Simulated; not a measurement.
Single-point calculation of C₃H₅ (charge −1)

System: C₃H₅, charge −1.
Method: RKS B3LYP-D4/def2-TZVPPD.

The geometry comes from this level: PBE0-D4/def2-TZVPD.

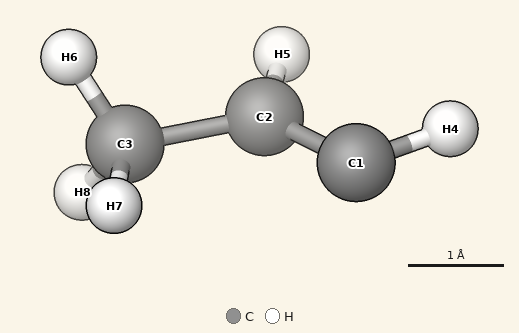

Fig. 1: The structure as given in the input (ball-and-stick view, seen at a tilt; atoms are numbered from 1 in the order of the input). Bond lengths as drawn: C–C 1.34 to 1.51 Å and C–H 1.10 to 1.11 Å.

## Input
```yaml
crystal:
  periodic: [false, false, false]
  atoms:
    - {symbol: C, position_ang: [-0.877395, -0.173437, -1.348490]}
    - {symbol: C, position_ang: [-0.292976, 0.372161, -0.270929]}
    - {symbol: C, position_ang: [0.584455, -0.402265, 0.681856]}
    - {symbol: H, position_ang: [-1.467640, 0.602020, -1.883395]}
    - {symbol: H, position_ang: [-0.394750, 1.438504, 0.027591]}
    - {symbol: H, position_ang: [1.607593, 0.004629, 0.740871]}
    - {symbol: H, position_ang: [0.646727, -1.441085, 0.339452]}
    - {symbol: H, position_ang: [0.193985, -0.400527, 1.713044]}
basis:
  gaussian: {orbitals: "def2-TZVPPD.json"}
total_charge: -1
hamiltonian: {xc: {name: B3LYP}, dispersion: d4}
```

Hardware: 2 threads of Intel Xeon, 11 GiB of memory available, shared host.

Launched with:
```bash
dft run in.yaml --threads 2 --pin off --events-out ev --progress --plain --max-ram 4352MiB
```

## What the program printed
```
Functional definition: B3LYP
  name "B3LYP"
  cite "Stephens, Devlin, Chabalowski & Frisch, J. Phys. Chem. 98, 11623 (1994) doi:10.1021/j100096a001"
  cite "Becke, Phys. Rev. A 38, 3098 (1988) doi:10.1103/PhysRevA.38.3098"
  cite "Lee, Yang & Parr, Phys. Rev. B 37, 785 (1988) doi:10.1103/PhysRevB.37.785"
  cite "Vosko, Wilk & Nusair, Can. J. Phys. 58, 1200 (1980) doi:10.1139/p80-159"
  parameter a0 = 0.2
  parameter ax = 0.72
  parameter ac = 0.81
  exchange = (1 - a0 - ax)*slater_x + ax*b88_x + a0*exact_x
  correlation = (1 - ac)*vwn_rpa_c + ac*lyp_c
817 factors; their error is unknown
mean field evaluation 1: about -3186.9427 eV, gradient 4.2e1 eV
mean field evaluation 2: about -3155.8419 eV, gradient 8.6e1 eV
mean field evaluation 4: about -3191.5826 eV, gradient 8.6e0 eV
mean field evaluation 8: about -3191.8276 eV, gradient 2.2e-1 eV
mean field evaluation 16: about -3191.8117 eV, gradient 6.3e-5 eV
mean field -3191.81168685 eV, -117.2969160040 hartree, gradient 6.3e-5 eV, S^2 0.000000; 0 other end points of the search recorded, 0 dependent functions left out
reference -3191.81194895 eV, -117.2969256360 hartree; 12, 12 occupied and 184, 184 virtual orbitals, 817 factors
Total energy: -3192.02267738 eV, -117.3046697631 hartree
```

## Key numbers

- outcome: converged
- total energy: −3192.0227 eV
- mean-field energy: −3191.8119 eV
- dispersion energy: −0.2107 eV
- SCF solution under orbital rotations: stable
- wall time: 1.3 s (CPU time 2.4 s)
- peak memory: 0.35 GiB
